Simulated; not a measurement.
# Os: superlattices, part 4 of 4

The question, for Os: the formation energy and gap of short-period superlattices.

DFT PBE, scalar-relativistic, plane waves, PAW.

**15. More of the same log: superlattice of 4 and 4 planes along [0 0 1]**

The log, continued:

```text
SCF iter   6: F=-89010.676256 eV  HF=-89010.676256 eV  |F-HF|=7.19e-9  |Δ(HF+E_count)|=   4.18e-9  Δρ=1.21e-6  dr2=8.11e-9  ethr=1.30e-10  ⟨swp⟩=2.2  Hψ=10291  notcnv=0
SCF 6 converged in 6 iterations: F = -89010.676256 eV  dr2 = 8.11e-9
relax step   6: F+E_penalty+E_count = -89010.67625578 eV  Δ(F+E_penalty+E_count) = -3.605e-4 eV  max|allowed force component| = 2.155e-3 eV/Å  Δτ_max = 0.0009 Å  P = +0.011 GPa  Ω = 116.857 Å³  energy of the carried Pulay correction = +2.427e-5 eV  (6 SCF iters, dr2 threshold 6.84e-7 eV, accepted)
Initial wavefunctions: pseudopotential atomic-orbital guess (no wavefunctions were taken with the density)
iter 1 solved again at ethr=3.98e-8 eV; its pass at ethr=3.10e-3 eV (dr2=4.94e-5 eV) is discarded
SCF iter   1: F=—  HF=-89010.676250 eV  |F-HF|=—  |Δ(HF+E_count)|=         —  Δρ=5.47e-5  dr2=1.38e-7  ethr=3.98e-8  ⟨swp⟩=3.6  Hψ=23105  notcnv=0
preconditioner: auto → Kerker (q_TF=auto, 2.755 Å⁻¹)  [metal: Δε(μ)=0.009 eV  Ē_g=5.806 eV  σ=0.100 eV  W_gap=0.05  n_scr=44 (ndim 8)  ℏωp=26.6 eV  f_vac=0.000  D(μ)=5.98/eV (n_scr^D=70)]
SCF iter   2: F=—  HF=-89010.676267 eV  |F-HF|=—  |Δ(HF+E_count)|=   1.74e-5  Δρ=2.79e-5  dr2=3.76e-8  ethr=1.11e-10  ⟨swp⟩=2.1  Hψ=6457  notcnv=0
SCF iter   3: F=—  HF=-89010.676268 eV  |F-HF|=—  |Δ(HF+E_count)|=   1.20e-6  Δρ=7.00e-7  dr2=8.61e-10  ethr=3.03e-11  ⟨swp⟩=2.2  Hψ=7029  notcnv=0
SCF iter   4: F=—  HF=-89010.676268 eV  |F-HF|=—  |Δ(HF+E_count)|=  1.46e-11  Δρ=1.65e-7  dr2=1.43e-10  ethr=1.00e-12  ⟨swp⟩=1.0  Hψ=4050  notcnv=0
iter 5 did not close the SCF: its close was put off for the readings that it lacked (scf_convergence_deferred on its scf_iter line)
SCF iter   5: F=-89010.676268 eV  HF=-89010.676268 eV  |F-HF|=0.00e0  |Δ(HF+E_count)|=  2.91e-11  Δρ=4.72e-8  dr2=1.19e-11  ethr=1.00e-12  ⟨swp⟩=1.0  Hψ=4050  notcnv=0
iter 6 did not close the SCF: its close was put off for the readings that it lacked (scf_convergence_deferred on its scf_iter line)
SCF iter   6: F=-89010.676268 eV  HF=-89010.676268 eV  |F-HF|=2.91e-11  |Δ(HF+E_count)|=    0.00e0  Δρ=1.04e-8  dr2=1.43e-12  ethr=1.00e-12  ⟨swp⟩=1.0  Hψ=4050  notcnv=0
iter 7 did not close the SCF: its close was put off for the readings that it lacked (scf_convergence_deferred on its scf_iter line)
SCF iter   7: F=-89010.676268 eV  HF=-89010.676268 eV  |F-HF|=1.46e-11  |Δ(HF+E_count)|=  1.46e-11  Δρ=2.62e-9  dr2=7.54e-14  ethr=1.00e-12  ⟨swp⟩=1.0  Hψ=4050  notcnv=0
iter 8 did not close the SCF: its close was put off for the readings that it lacked (scf_convergence_deferred on its scf_iter line)
SCF iter   8: F=-89010.676268 eV  HF=-89010.676268 eV  |F-HF|=1.46e-11  |Δ(HF+E_count)|=  2.91e-11  Δρ=6.14e-10  dr2=9.69e-16  ethr=1.00e-12  ⟨swp⟩=1.0  Hψ=4050  notcnv=0
SCF iter   9: F=-89010.676268 eV  HF=-89010.676268 eV  |F-HF|=1.46e-11  |Δ(HF+E_count)|=  1.46e-11  Δρ=1.45e-10  dr2=6.01e-17  ethr=1.00e-12  ⟨swp⟩=1.0  Hψ=8316  notcnv=0
SCF 7 converged in 9 iterations: F = -89010.676268 eV  dr2 = 6.01e-17
relax step   7: F+E_penalty+E_count = -89010.67626822 eV  Δ(F+E_penalty+E_count) = -1.244e-5 eV  max|allowed force component| = 2.157e-3 eV/Å  Δτ_max = 0.0000 Å  P = +0.011 GPa  Ω = 116.857 Å³  stress off target by 3.18e-2 GPa  SCF on the basis re-selected at this cell (its energy is not comparable with the rows above)  (9 SCF iters)
basis re-selected at this cell: Δ(F+E_penalty+E_count) = -1.244e-5 eV, ΔP = -0.000 GPa vs the last step (what re-selecting the basis moved, of the pressure what is left beyond the Pulay correction that the steps carried, after the strain that the cell walked since its last selection, with what the two solves' SCF thresholds leave and, on support functions, any second-order correction that the steps lacked; it is no measure of the basis error at this ecutwfc). This SCF's stress stands 3.18e-2 GPa from its target on what of the cell is left free (relax.cell.stress_tol is 5.00e-2 GPa) and its largest allowed force component is 2.16e-3 eV/Å (relax.f_tol is 1.00e-2 eV/Å): within both
SCF converged after 9 iterations
Free energy (F): -89010.676268 eV
Harris-Foulkes:  -89010.676268 eV  (|F-HF|=1.46e-11)
Internal energy: -89010.646375 eV  (E = F + TS)
E sigma→0 (E₀):  -89010.661322 eV
Entropy (-TS):   -0.029893 eV (-3.737 meV/atom)
Fermi energy:    24.475969 eV
--- Per-component energies (eV) ---
  E_band       = -611.389758
  E_kinetic    = 4408.694924
  E_local      = -6668.319887  (includes V_loc(G=0)·N_el)
  E_nonlocal   = 184.921941
  E_hartree    = 2613.053398
  E_xc         = -2682.403766
  E_vxc        = -2352.105433  (∫ρ·V_xc dr)
  E_paw        = -70682.320820  (= ΣΔE_a)
  E_vpaw       = -1410.687452  (= ΣTr[D̂ρ^β])
  E_aug_tail   = -0.000647  (compensation charges beyond the density's cutoff)
  E_ewald      = -16184.271518
  E_smearing   = -0.029893  (= −TS)
  E_closure    = -0.000000  (closes the sum)
  Σ components = -89010.676268   (vs F -89010.676268, Δ=0.00e0)
--- Forces (eV/Å), atoms counted from 1 ---
  atom   1  Os    -0.00000000     0.00000000    -0.00046823
  atom   2  Os     0.00000000    -0.00000000     0.00215685
  atom   3  Os    -0.00000000     0.00000000    -0.00215685
  atom   4  Os    -0.00000000    -0.00000000     0.00046823
  atom   5  Re    -0.00000000     0.00000000     0.00112970
  atom   6  Re    -0.00000000    -0.00000000    -0.00012116
  atom   7  Re     0.00000000     0.00000000     0.00012116
  atom   8  Re     0.00000000    -0.00000000    -0.00112970
  max |Σ_I F_I| component: 1.11e-16 eV/Å
--- Stress (GPa, compression-positive) ---
        0.001065       0.000000       0.000000
        0.000000       0.001065       0.000000
        0.000000       0.000000       0.031836
  P = ⅓ Tr σ = 0.0113 GPa (0.113 kbar)
--- Band table (eV; the first three rows and the last of 54) ---
  k-point 0: bands = ["-62.0874", "-62.0361", "-61.8940", "-61.8927", "-55.4380", "-55.4362", "-55.3064", "-55.2468", "-21.9282", "-21.5963", "-21.2565", "-21.1859", "-21.1859", "-21.1076", "-21.1076", "-21.0486", "-20.9834", "-20.9834", "-20.9775", "-20.9775", "-17.7601", "-17.5277", "-17.1774", "-16.8749", "-16.8749", "-16.8689", "-16.8689", "-16.7871", "-16.7545", "-16.7545", "-16.6725", "-16.6725", "14.0404", "14.8657", "15.0644", "16.5028", "16.5835", "17.0519", "17.4589", "17.7933", "21.2811", "21.3596", "21.3596", "21.4007", "21.4007", "21.4066", "21.7328", "21.7328", "21.8204", "22.0393", "22.0393", "22.1703", "22.6291", "22.6426", "22.6426", "22.7014", "22.7014", "22.9571", "22.9571", "23.0668", "23.0742", "23.3664", "23.3664", "23.5444", "23.5444", "24.4747", "24.4747", "24.7941", "24.9447", "24.9447", "25.9543", "25.9543", "25.9793", "25.9793", "26.6579"]
  k-point 1: bands = ["-62.0874", "-62.0361", "-61.8940", "-61.8927", "-55.4380", "-55.4362", "-55.3064", "-55.2468", "-21.9282", "-21.5963", "-21.2565", "-21.1859", "-21.1859", "-21.1076", "-21.1076", "-21.0487", "-20.9834", "-20.9834", "-20.9775", "-20.9775", "-17.7601", "-17.5278", "-17.1775", "-16.8749", "-16.8749", "-16.8689", "-16.8689", "-16.7872", "-16.7545", "-16.7545", "-16.6726", "-16.6726", "14.0848", "14.5831", "15.7029", "15.7641", "16.9386", "17.0748", "17.4350", "17.7831", "21.3445", "21.3594", "21.3594", "21.3994", "21.3994", "21.4295", "21.7353", "21.7353", "21.8818", "22.0458", "22.0458", "22.2411", "22.2451", "22.6194", "22.6455", "22.6455", "22.6561", "22.6561", "22.9708", "22.9708", "23.4383", "23.4383", "23.5472", "23.5472", "24.1626", "24.2734", "24.2734", "24.2963", "25.3642", "25.3642", "25.4834", "25.4834", "26.1512", "26.1512", "26.7003"]
  k-point 2: bands = ["-62.0847", "-62.0343", "-61.8920", "-61.8908", "-55.4346", "-55.4329", "-55.3029", "-55.2444", "-21.9175", "-21.5948", "-21.2715", "-21.2103", "-21.1949", "-21.1200", "-21.1142", "-21.0671", "-21.0072", "-20.9977", "-20.9900", "-20.9834", "-17.7470", "-17.5227", "-17.1827", "-16.9185", "-16.9045", "-16.8854", "-16.8787", "-16.8175", "-16.7644", "-16.7603", "-16.7084", "-16.6795", "14.2158", "15.0339", "15.2369", "16.6691", "16.7498", "17.2131", "17.6319", "17.9690", "21.0077", "21.0840", "21.2133", "21.3891", "21.4849", "21.5189", "21.7103", "21.8322", "21.8635", "21.8671", "22.1220", "22.1628", "22.3365", "22.4738", "22.5239", "22.7418", "22.8061", "22.8401", "22.8888", "23.0878", "23.2869", "23.3120", "23.3587", "23.5236", "23.6365", "24.1329", "24.4316", "24.4891", "24.8536", "24.8961", "25.9351", "25.9986", "26.0545", "26.2710", "26.6669"]
  k-point 53: bands = ["-62.0020", "-62.0020", "-61.8414", "-61.8414", "-55.3507", "-55.3507", "-55.1996", "-55.1996", "-21.7583", "-21.7583", "-21.7097", "-21.5714", "-21.5491", "-21.5491", "-21.4281", "-21.3936", "-21.2822", "-21.2822", "-21.1716", "-21.1716", "-17.5762", "-17.5762", "-17.5418", "-17.5033", "-17.4745", "-17.4745", "-17.3697", "-17.2178", "-17.1846", "-17.1846", "-16.9407", "-16.9407", "18.4446", "18.9904", "18.9954", "18.9954", "19.3120", "19.3120", "19.6965", "19.7318", "19.7318", "19.7642", "20.0743", "20.2101", "20.2101", "20.3334", "20.8365", "21.0810", "21.1845", "21.1845", "21.6657", "21.6657", "21.8993", "21.8993", "22.2608", "22.2608", "23.1234", "23.2723", "23.8448", "24.2378", "24.5498", "24.6441", "26.0099", "26.0099", "26.3553", "26.3553", "26.4160", "27.0319", "27.3000", "27.3000", "27.6346", "27.6346", "29.9708", "29.9708", "30.7452"]
--- Relaxed structure (6 steps of the walk, 5 accepted, 1 SCFs on fresh bases) ---
  F+E_penalty+E_count = -89010.67626822 eV   max|allowed force component| = 2.157e-3 eV/Å   (the final SCF, on the basis selected at the relaxed cell)
  cell:  # Å, volume = 116.8569 Å³
    - [2.7657280766680663, 4.553006973321415e-36, 5.729841690606911e-19]
    - [-1.3828640383340332, 2.395190774354421, -2.8649208453034454e-19]
    - [3.622469826693143e-18, -3.569292622287665e-33, 17.640255935961587]
  atoms:
    - { symbol: Os, position: [0.3333333333333333, 0.6666666666666666, 0.06493110902032806] }
    - { symbol: Os, position: [0.6666666666666666, 0.3333333333333333, 0.18845343838483275] }
    - { symbol: Os, position: [0.3333333333333333, 0.6666666666666666, 0.31154656161516736] }
    - { symbol: Os, position: [0.6666666666666666, 0.3333333333333333, 0.4350688909796721] }
    - { symbol: Re, position: [0.3333333333333333, 0.6666666666666666, 0.5586288891352955] }
    - { symbol: Re, position: [0.6666666666666666, 0.3333333333333333, 0.6868558334902193] }
    - { symbol: Re, position: [0.3333333333333333, 0.6666666666666666, 0.8131441665097812] }
    - { symbol: Re, position: [0.6666666666666666, 0.3333333333333333, 0.9413711108647048] }
--- Löwdin populations: 8 sites ---
  site symbol       q [e]
     0     Os     15.8021
     1     Os     15.8212
     2     Os     15.8212
     3     Os     15.8021
     4     Re     14.8488
     5     Re     14.8442
     6     Re     14.8442
     7     Re     14.8488
  spilling = 0.011029 (of n_electrons = 124.000000)
```

Wall time 37 s (2 threads of AMD EPYC 9R45 (Zen 5), shared host); peak memory 0.71 GiB.

The steps of the relaxation:

| step | energy from step 1 (eV/cell) | largest force component (eV/Å) | pressure (GPa) | volume (Å³) |
| --- | --- | --- | --- | --- |
| 1 | 0.0000 | 0.6668 | -0.01 | 116.89 |
| 2x | 0.1495 | 0.7608 | 2.16 | 116.58 |
| 3 | -0.0622 | 0.1512 | -0.35 | 116.97 |
| 4 | -0.0638 | 0.0281 | 0.50 | 116.70 |
| 5 | -0.0637 | 0.0085 | -0.47 | 117.01 |
| 6 | -0.0641 | 0.0022 | 0.01 | 116.86 |
| 7 | -0.0641 | 0.0022 | 0.01 | 116.86 |

Step 1 is the start. Step 7 repeats the geometry before on a plane-wave basis chosen anew for that cell, so the energy can jump there without any move; the table keeps such jumps. 1 step was tried and not accepted (marked x).

| input's cell | before | after | change |
| --- | --- | --- | --- |
| a (Å) | 2.774 | 2.766 | -0.3 % |
| b (Å) | 2.774 | 2.766 | -0.3 % |
| c (Å) | 17.538 | 17.640 | +0.6 % |
| volume (Å³/atom) | 14.61 | 14.61 | -0.0 % |

The largest move, 0.07 Å, apart from the change of the cell, is shared by several atoms, Re8 among them.

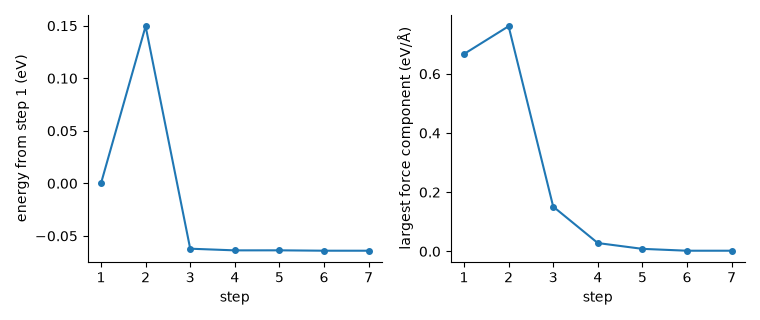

How energy and force went from step to step.

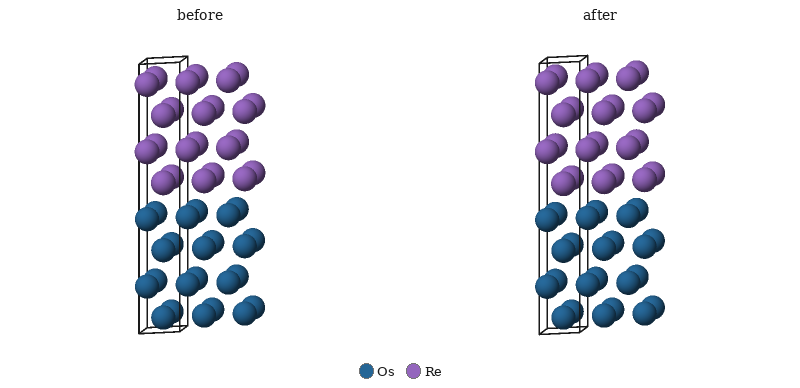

Before and after, at one scale, seen slightly off an axis. 2×3×1 cells are drawn; atoms on the faces stand again on the opposite ones.

Site by site:

| atom | Löwdin electrons |
| --- | --- |
| Os1 | 15.80 |
| Os2 | 15.82 |
| Os3 | 15.82 |
| Os4 | 15.80 |
| Re5 | 14.85 |
| Re6 | 14.84 |
| Re7 | 14.84 |
| Re8 | 14.85 |

The Löwdin counts miss 1.37 of the 124 electrons, which the atomic orbitals do not span, so they are no charges.

Derived from the relaxed structure:

```
formation energy (meV/atom) : -21.6
volume (Å³/atom)            : 14.61
gap on the mesh (eV)        : 0
```

**16. Summary of results**

What follows sums up all 4 parts.

| quantity | value |
| --- | --- |
| 2/2 superlattice along [001] | formation energy -45.9 meV/atom; volume 14.60 Å³/atom; gap on the mesh 0 eV |
| 4/2 superlattice along [001] | formation energy -30.6 meV/atom; volume 14.49 Å³/atom; gap on the mesh 0 eV |
| 4/4 superlattice along [001] | formation energy -21.6 meV/atom; volume 14.61 Å³/atom; gap on the mesh 0 eV |
| step 6, run with xc_grid 3, mp_grid.shift [0.5, 0.5, 0.5], mixing.algorithm msr1, mixing.beta 0.1 (against step 4) | -0.6 meV/atom |

In words: The formation energy is lowest for the 2/2 superlattice along [001] (-45.9 meV/atom) and highest for the 4/4 superlattice along [001] (-21.6 meV/atom). A negative formation energy favours this order over the separate end members. Each relaxation kept the symmetry of its start. Spin-orbit coupling is left out for Os, Re.
